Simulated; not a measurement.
## CH7AlO3: single-point calculation

System: CH7AlO3.
Method: RKS PBE0-D4/def2-TZVPP.

The geometry is a transition state. The reaction was set up to form Al1–O6 and H2–H5 and to break Al1–H2 and H5–O6 (atoms counted from 1 in the order of the input); sticks are drawn by distance alone. The geometry comes from this level: PBE0-D4/def2-TZVP.

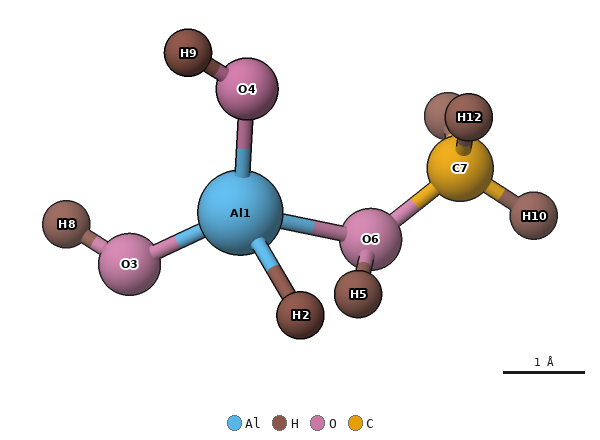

Fig. 1: The input geometry (ball-and-stick view, seen at a tilt; atoms are numbered from 1 in the order of the input). Sticks mark near contacts.

Results in brief

| quantity | value |
| --- | --- |
| outcome | converged |
| total energy | −13884.4411 eV |
| mean-field energy | −13884.2693 eV |
| dispersion energy | −0.1718 eV |
| SCF solution under orbital rotations | stable |
| HOMO | −8.09 eV |
| LUMO | 0.27 eV |
| hardware | 8 threads of Intel Xeon @ 2.50GHz, 31 GiB of memory available, shared host |
| wall time | 1.7 s (CPU time 11 s) |
| peak memory | 0.66 GiB |

Input
```yaml
crystal:
  periodic: [false, false, false]
  atoms:
    - {symbol: Al, position_ang: [-0.691743, -0.509989, 0.551723]}
    - {symbol: H, position_ang: [0.086037, 0.225308, 1.956115]}
    - {symbol: O, position_ang: [-1.044396, -2.124803, 0.917703]}
    - {symbol: O, position_ang: [-1.736774, 0.562122, -0.253648]}
    - {symbol: H, position_ang: [0.797974, 0.255047, 1.174823]}
    - {symbol: O, position_ang: [1.008332, -0.132837, 0.023297]}
    - {symbol: C, position_ang: [1.426373, 0.780227, -0.978690]}
    - {symbol: H, position_ang: [-1.778879, -2.618636, 0.562999]}
    - {symbol: H, position_ang: [-2.689412, 0.534444, -0.212968]}
    - {symbol: H, position_ang: [2.464244, 1.063189, -0.795083]}
    - {symbol: H, position_ang: [1.362686, 0.292645, -1.953105]}
    - {symbol: H, position_ang: [0.795556, 1.673182, -0.993168]}
basis:
  gaussian: {orbitals: def2-TZVPP}
hamiltonian: {xc: pbe0, dispersion: d4}
output: {orbitals: {seedname: orbitals}}
```

Command:
```bash
dft run in.yaml --threads 8 --pin off --events-out ev --progress --plain --max-ram 19148MiB
```

Log
```
Functional definition: PBE0
  name "PBE0"
  cite "Adamo & Barone, J. Chem. Phys. 110, 6158 (1999) doi:10.1063/1.478522"
  cite "Perdew, Burke & Ernzerhof, Phys. Rev. Lett. 77, 3865 (1996) doi:10.1103/PhysRevLett.77.3865"
  parent pbe
  parameter a = 0.25
  parameter kappa = 0.804
  parameter beta = 0.06672455060314922
  exchange = (1 - a)*pbe_x(kappa = kappa, mu = beta*pi^2/3) + a*exact_x
  correlation = pbe_c(beta = beta)
1346 factors; their error is unknown
mean field evaluation 1: about -13870.6706 eV, gradient 9.1e1 eV
mean field evaluation 2: about -13847.2308 eV, gradient 1.4e2 eV
mean field evaluation 4: about -13884.1985 eV, gradient 5.3e0 eV
mean field evaluation 8: about -13884.2514 eV, gradient 1.4e-1 eV
mean field evaluation 16: about -13884.2692 eV, gradient 2.0e-4 eV
mean field -13884.26924028 eV, -510.2374834844 hartree, gradient 6.2e-5 eV, S^2 0.000000; 0 other end points of the search recorded, 0 dependent functions left out
reference -13884.26927583 eV, -510.2374847912 hartree; 25, 25 occupied and 239, 239 virtual orbitals, 1346 factors
Total energy: -13884.44111127 eV, -510.2437996269 hartree
```

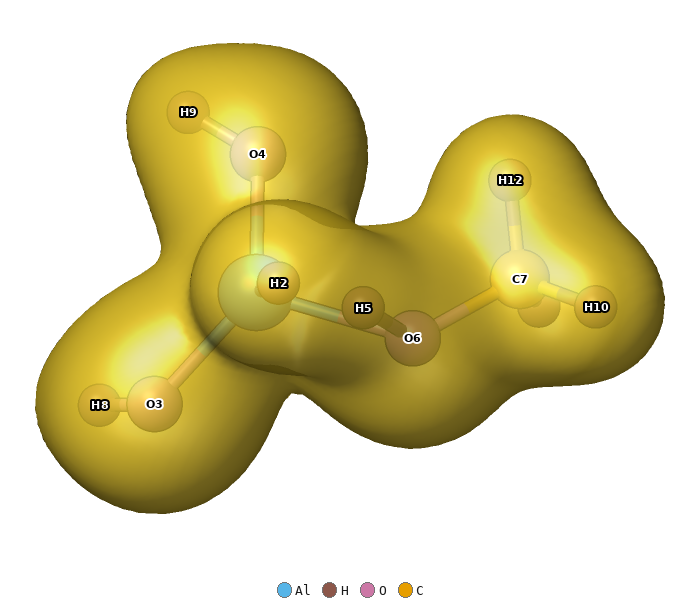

Fig. 2: Isosurface of the electron density at 0.1 e/Å³ (yellow), seen at a tilt. At this value the surface is in one piece. On the grid the lowest density along these lines, outside the cores, is 1.7 e/Å³ (C–O, 1.42 Å), 0.79 e/Å³ (Al–O, 1.69 Å), 2.5 e/Å³ (O–H, 0.95 Å) and 0.57 e/Å³ (Al–O, 1.82 Å).

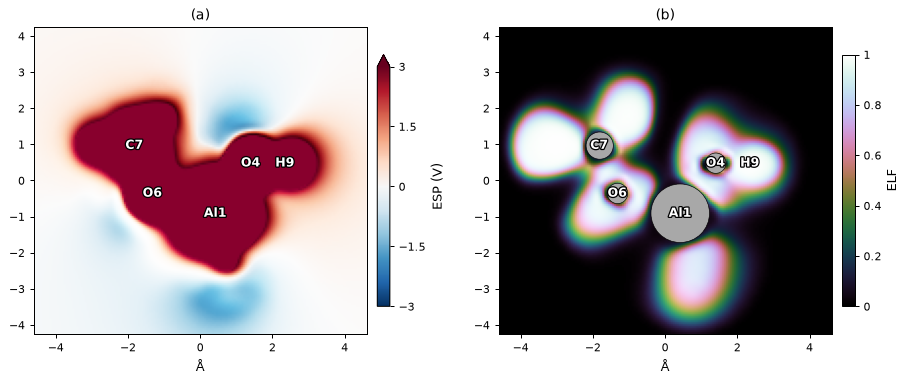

Fig. 3: (a) molecular electrostatic potential; (b) electron localisation function on the plane of atoms O4, Al1 and O6. Grey discs, where drawn, cover atomic cores. The section cuts through Al, O, C and H sites. C–O (1.42 Å): the ELF peaks at about 0.90 between the atoms, which marks a shared but strongly polarised pair. Al–O (1.70 Å): the ELF peaks at about 0.85 in the valence shell of O, 0.6 Å from its nucleus, and is about 0.50 at the midpoint. O–H (0.95 Å): the ELF climbs to about 1 towards the hydrogen, as it does in any bond to H. Al–O (1.82 Å): the ELF peaks at about 0.90 in the valence shell of O, 0.7 Å from its nucleus, and is about 0.50 at the midpoint.

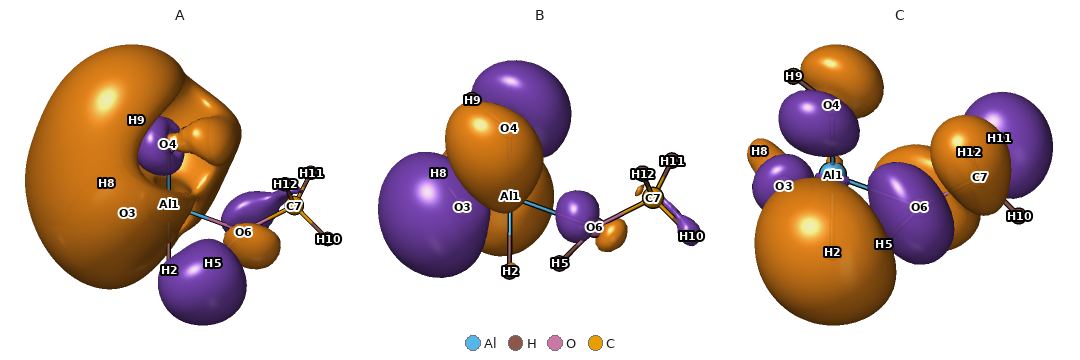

Fig. 4: Three frontier orbitals at ±0.06 Å⁻³ᐟ² (orange and purple are the two phases). B is the HOMO−1 (−8.74 eV). C is the HOMO (−8.09 eV). It lies mainly on O6 (30 %), H2 (25 %) and Al1 (10 %). A is the LUMO (0.27 eV). Its weight (Hirshfeld) is mainly on Al1 (40 %), H9 (15 %), H8 (10 %), O4 (10 %) and O3 (10 %). The HOMO–LUMO gap is 8.36 eV between the orbital energies.

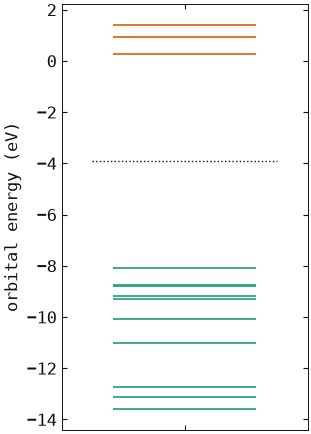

Fig. 5: Orbital energies near the frontier; the dotted line parts filled from empty levels, and levels within 0.02 eV of each other stand side by side. Highest filled −8.09 eV, lowest empty 0.27 eV, 8.36 eV apart.
